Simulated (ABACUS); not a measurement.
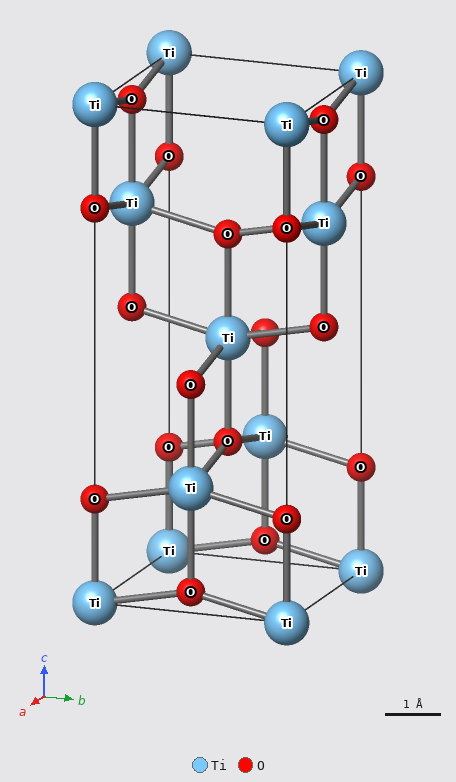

**Figure 1.** The structure (ball-and-stick view of the cell 2 times as large as that of the calculation, set on its symmetry axes, seen slightly off an axis). An atom can appear more than once, as a periodic image. Near neighbours in the periodic cell (some may lie outside the picture): Ti has 6 O at 1.93 to 1.98 Å; O has 3 Ti at 1.93 to 1.98 Å.

TiO2: band-structure run (part 1 of 2)

TiO2 (I4₁/amd, 6 atoms in the cell), computed with Kohn-Sham DFT of a periodic cell, LDA, GBRV ultrasoft 1.5 LDA, no spin polarisation (ABACUS 3.10.1).

The structure derives from an entry of the Crystallography Open Database. It belongs to a series of runs on one base structure; here: bands on the converged density.

## Input file
```
INPUT_PARAMETERS
suffix              TiO2
calculation         nscf
basis_type          pw
pseudo_dir          ./
symmetry            -1
dft_functional      pz
ecutwfc             40.0
pseudo_rcut         10
nspin               1
nbands              35
ks_solver           dav
smearing_method     fd
smearing_sigma      0.00367493
scf_thr             1e-08
scf_nmax            100
mixing_type         broyden
mixing_beta         0.7
ecutrho             320.0
init_chg            file
pw_diag_thr         1e-07
out_band            1
kpar                4
```

## File STRU
```
ATOMIC_SPECIES
Ti 47.8670 ti_lda_v1.4.uspp.F.UPF
O 15.9990 o_lda_v1.2.uspp.F.UPF

LATTICE_CONSTANT
10.3145102084

LATTICE_VECTORS
-0.3466525049 0.3466525049 0.8715871051
0.3466525049 -0.3466525049 0.8715871051
0.3466525049 0.3466525049 -0.8715871051

ATOMIC_POSITIONS
Cartesian

Ti
0.0
2
0.0000000000 0.3466525049 0.4357935525 1 1 1
0.0000000000 0.0000000000 0.0000000000 1 1 1

O
0.0
4
0.0000000000 0.0000000000 1.3804196570 1 1 1
0.0000000000 0.3466525049 0.0730389994 1 1 1
0.0000000000 0.3466525049 0.7985481057 1 1 1
0.0000000000 0.0000000000 0.3627545531 1 1 1
```

## File KPT
```
K_POINTS
13
Line
0.00000000 0.00000000 0.00000000 6 // G
-0.50000000 0.50000000 0.00000000 6 // X
-0.50000000 0.50000000 -0.07909283 6 // Y
-0.28954641 0.28954641 -0.28954641 6 // S
0.00000000 0.00000000 0.00000000 6 // G
0.50000000 0.50000000 -0.50000000 6 // Z
0.28954641 0.71045359 -0.71045359 6 // S1
0.00000000 0.50000000 -0.50000000 6 // N
-0.25000000 0.75000000 -0.25000000 6 // P
0.07909283 0.92090717 -0.50000000 6 // Y1
0.50000000 0.50000000 -0.50000000 1 // Z
-0.50000000 0.50000000 0.00000000 6 // X
-0.25000000 0.75000000 -0.25000000 1 // P
```

Hardware: 4 threads of Intel Xeon (Granite Rapids), 192 GiB of memory available, shared host.

Launch command:
```bash
OMP_NUM_THREADS=1 mpirun -np 4 abacus > log
```

## What the program printed
```
ABACUS v3.10.1

               Atomic-orbital Based Ab-initio Computation at UStc

 ------------------------------------------------------------------------------------

 READING GENERAL INFORMATION
                           global_out_dir = OUT.TiO2/
                           global_in_card = INPUT
                               pseudo_dir = ./
                              orbital_dir =
                                    DSIZE = 4
                                    GSIZE = 1

 READING UNITCELL INFORMATION
                                    ntype = 2
                  lattice constant (Bohr) = 10.3145
              lattice constant (Angstrom) = 5.4582

 READING ATOM TYPE 1
                               atom label = Ti
                      L=0, number of zeta = 1
                      L=1, number of zeta = 1
                      L=2, number of zeta = 1
             number of atom for this type = 2

 READING ATOM TYPE 2
                               atom label = O
                      L=0, number of zeta = 1
                      L=1, number of zeta = 1
                      L=2, number of zeta = 1
             number of atom for this type = 4

                        TOTAL ATOM NUMBER = 6
CARTESIAN COORDINATES ( UNIT =      10.314510208400 Bohr ).
    atom                   x                   y                   z     mag                  vx                  vy                  vz
tauc_Ti1            0.0000000000        0.3466525049        0.4357935525  0.0000        0.0000000000        0.0000000000        0.0000000000
tauc_Ti2            0.0000000000        0.0000000000        0.0000000000  0.0000        0.0000000000        0.0000000000        0.0000000000
tauc_O1            0.0000000000        0.0000000000        1.3804196570  0.0000        0.0000000000        0.0000000000        0.0000000000
tauc_O2            0.0000000000        0.3466525049        0.0730389994  0.0000        0.0000000000        0.0000000000        0.0000000000
tauc_O3            0.0000000000        0.3466525049        0.7985481057  0.0000        0.0000000000        0.0000000000        0.0000000000
tauc_O4            0.0000000000        0.0000000000        0.3627545531  0.0000        0.0000000000        0.0000000000        0.0000000000

                          Volume (Bohr^3) = 459.733
                             Volume (A^3) = 68.1253

 Lattice vectors: (Cartesian coordinate: in unit of a_0)
            -0.346653           +0.346653           +0.871587
            +0.346653           -0.346653           +0.871587
            +0.346653           +0.346653           -0.871587
 Reciprocal vectors: (Cartesian coordinate: in unit of 2 pi/a_0)
                   +0            +1.44237           +0.573666
             +1.44237                  +0           +0.573666
             +1.44237            +1.44237                  +0
 The esolver type has been set to : ksdft_pw

                PAO radial cut off (Bohr) = 10

 Read in pseudopotential file is ti_lda_v1.4.uspp.F.UPF
                     pseudopotential type = US
          exchange-correlation functional = PZ
                 nonlocal core correction = 1
                        valence electrons = 12
                                     lmax = 2
                           number of zeta = 4
                     number of projectors = 6
                           L of projector = 0
                           L of projector = 0
                           L of projector = 1
                           L of projector = 1
                           L of projector = 2
                           L of projector = 2
                PAO radial cut off (Bohr) = 10

 Read in pseudopotential file is o_lda_v1.2.uspp.F.UPF
                     pseudopotential type = US
          exchange-correlation functional = PZ
                 nonlocal core correction = 1
                        valence electrons = 6
                                     lmax = 2
                           number of zeta = 2
                     number of projectors = 5
                           L of projector = 0
                           L of projector = 0
                           L of projector = 1
                           L of projector = 1
                           L of projector = 2
     initial pseudo atomic orbital number = 36

 SETUP THE ELECTRONS NUMBER
            electron number of element Ti = 12
      total electron number of element Ti = 24
             electron number of element O = 6
       total electron number of element O = 24
            AUTOSET number of electrons:  = 48
                           occupied bands = 24
                                   NBANDS = 35
                                   NLOCAL = 54

%%%%%%%%%%%%%%%%%%%%%%%%%%%%%%%%%%%%%%%%%%%%%%%%%%%%%%%%%%%%%%%%%%%%%%%%%%%%%%%%%%%%%%%%%%%%%%%%%%%%%%%%%%
 Warning: the number of valence electrons in pseudopotential > 4 for Ti: [Ar] 3d2 4s2
 Pseudopotentials with additional electrons can yield (more) accurate outcomes, but may be less efficient.
 If you're confident that your chosen pseudopotential is appropriate, you can safely ignore this warning.
%%%%%%%%%%%%%%%%%%%%%%%%%%%%%%%%%%%%%%%%%%%%%%%%%%%%%%%%%%%%%%%%%%%%%%%%%%%%%%%%%%%%%%%%%%%%%%%%%%%%%%%%%%

 SETUP THE PLANE WAVE BASIS
 energy cutoff for charge/potential (unit:Ry) = 160
            fft grid for charge/potential = [ 45, 45, 45 ]
                        fft grid division = [ 1, 1, 1 ]
        big fft grid for charge/potential = [ 60, 60, 60 ]
                                     nbxx = 216000
                                     nrxx = 91125

 SETUP PLANE WAVES FOR CHARGE/POTENTIAL
                    number of plane waves = 15753
                         number of sticks = 1161

 PARALLEL PW FOR CHARGE/POTENTIAL
     PROC   COLUMNS(POT)             PW
        1           1161          15753
 --------------- sum -------------------
        1           1161          15753
                            number of |g| = 1056
                                  max |g| = 430.886
                                  min |g| = 0

 energy cutoff for dense charge/potential (unit:Ry) = 320
      fft grid for dense charge/potential = [ 60, 60, 60 ]
                                     nrxx = 216000

 SETUP PLANE WAVES FOR dense CHARGE/POTENTIAL
                    number of plane waves = 44459
                         number of sticks = 2315

 PARALLEL PW FOR dense CHARGE/POTENTIAL
     PROC   COLUMNS(POT)             PW
        1           2315          44459
 --------------- sum -------------------
        1           2315          44459
                            number of |g| = 2702
                                  max |g| = 862.251
                                  min |g| = 0

----------- Double Check Mixing Parameters Begin ------------
mixing_type: broyden
mixing_beta: 0.7
mixing_gg0: 1
mixing_gg0_min: 0.1
mixing_ndim: 8
----------- Double Check Mixing Parameters End ------------

 SETUP K-POINTS
                                    nspin = 1
                                   nkstot = 68
K-POINTS DIRECT COORDINATES
 KPOINTS    DIRECT_X    DIRECT_Y    DIRECT_Z  WEIGHT
       1  0.00000000  0.00000000  0.00000000  1.0000
       2 -0.08333333  0.08333333  0.00000000  1.0000
       3 -0.16666667  0.16666667  0.00000000  1.0000
       4 -0.25000000  0.25000000  0.00000000  1.0000
       5 -0.33333333  0.33333333  0.00000000  1.0000
       6 -0.41666667  0.41666667  0.00000000  1.0000
       7 -0.50000000  0.50000000  0.00000000  1.0000
       8 -0.50000000  0.50000000 -0.01318214  1.0000
       9 -0.50000000  0.50000000 -0.02636428  1.0000
      10 -0.50000000  0.50000000 -0.03954642  1.0000
      11 -0.50000000  0.50000000 -0.05272855  1.0000
      12 -0.50000000  0.50000000 -0.06591069  1.0000
      13 -0.50000000  0.50000000 -0.07909283  1.0000
      14 -0.46492440  0.46492440 -0.11416843  1.0000
      15 -0.42984880  0.42984880 -0.14924402  1.0000
      16 -0.39477321  0.39477321 -0.18431962  1.0000
      17 -0.35969761  0.35969761 -0.21939522  1.0000
      18 -0.32462201  0.32462201 -0.25447081  1.0000
      19 -0.28954641  0.28954641 -0.28954641  1.0000
      20 -0.24128867  0.24128867 -0.24128867  1.0000
      21 -0.19303094  0.19303094 -0.19303094  1.0000
      22 -0.14477320  0.14477320 -0.14477320  1.0000
      23 -0.09651547  0.09651547 -0.09651547  1.0000
      24 -0.04825773  0.04825773 -0.04825773  1.0000
      25  0.00000000  0.00000000  0.00000000  1.0000
      26  0.08333333  0.08333333 -0.08333333  1.0000
      27  0.16666667  0.16666667 -0.16666667  1.0000
      28  0.25000000  0.25000000 -0.25000000  1.0000
      29  0.33333333  0.33333333 -0.33333333  1.0000
      30  0.41666667  0.41666667 -0.41666667  1.0000
[... 38 further k points ...]

           k-point number in this process = 17
       minimum distributed K point number = 17

[... K-POINTS CARTESIAN COORDINATES: 17 rows ...]

[... K-POINTS DIRECT COORDINATES: 17 rows ...]

 SETUP PLANE WAVES FOR WAVE FUNCTIONS
     energy cutoff for wavefunc (unit:Ry) = 40
              fft grid for wave functions = [ 45, 45, 45 ]
                    number of plane waves = 2603
                         number of sticks = 353

 PARALLEL PW FOR WAVE FUNCTIONS
     PROC   COLUMNS(POT)             PW
        1            353           2603
 --------------- sum -------------------
        1            353           2603

 SETUP NONLOCAL PSEUDOPOTENTIALS IN PLANE WAVE BASIS
 Ti non-local projectors:
 projector 1 L=0
 projector 2 L=0
 projector 3 L=1
 projector 4 L=1
 projector 5 L=2
 projector 6 L=2
 O non-local projectors:
 projector 1 L=0
 projector 2 L=0
 projector 3 L=1
 projector 4 L=1
 projector 5 L=2
      TOTAL NUMBER OF NONLOCAL PROJECTORS = 88

 Init Non-Local PseudoPotential table :
 Init Non-Local-Pseudopotential done.

                                     npwx = 1987

 Make real space PAO into reciprocal space.
       max mesh points in Pseudopotential = 673
     dq(describe PAO in reciprocal space) = 0.01
                                    max q = 763

 number of pseudo atomic orbitals for Ti is 4
WARNING: norm of atomic wavefunction # 3 of atomic type Ti is 0.999991, renormalized

 number of pseudo atomic orbitals for O is 2

 -------------------------------------------
 NONSELF-CONSISTENT
 -------------------------------------------
                                 init_chg = file
 try to read charge from file
 Read in the charge density: OUT.TiO2//TiO2-CHARGE-DENSITY.restart
```
